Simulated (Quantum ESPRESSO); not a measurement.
# Does MnHg want to be a ferromagnet?

MnHg, cubic, space group Pm3̄m (No. 221); a = 3.315 Å. The total spin moment was held at a series of values (the cell holds 2 atoms), calculated in Quantum ESPRESSO with the PBE functional (a plane-wave cutoff of 544 eV and 8 × 8 × 8 k-points). The second plot shows the slope dE/dM, which is the magnetic field needed to hold each moment (1 meV/μB is 17.3 T). Energies count from the state without a moment.

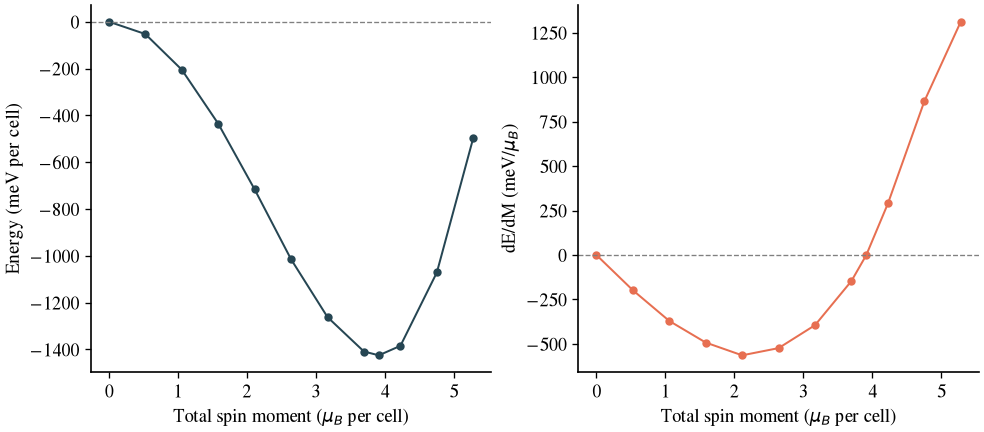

The curve falls from the start: without spin the crystal is unstable towards a moment, as by Stoner's criterion. A run with a free moment settles at 3.91 μB per cell, where the slope vanishes. The lowest point of the curve is 1430 meV below the state without spin. Holding 5.28 μB would take about 23000 T, far more than any laboratory magnet gives. Antiferromagnetic orders need runs of their own, so this doesn't tell whether one of them lies lower.

Wall times in the study that this comes from, which may hold more runs than are used here (Quantum ESPRESSO's pw.x, SCF, PBE, spin-polarised, MnHg, 2 atoms, k-mesh 8×8×8, cutoff 544.2 eV): 12 runs, 13 to 15 s each, on 2 MPI ranks of Arm Neoverse V1, shared host.

[This study's Quantum ESPRESSO runs used version 7.5.]
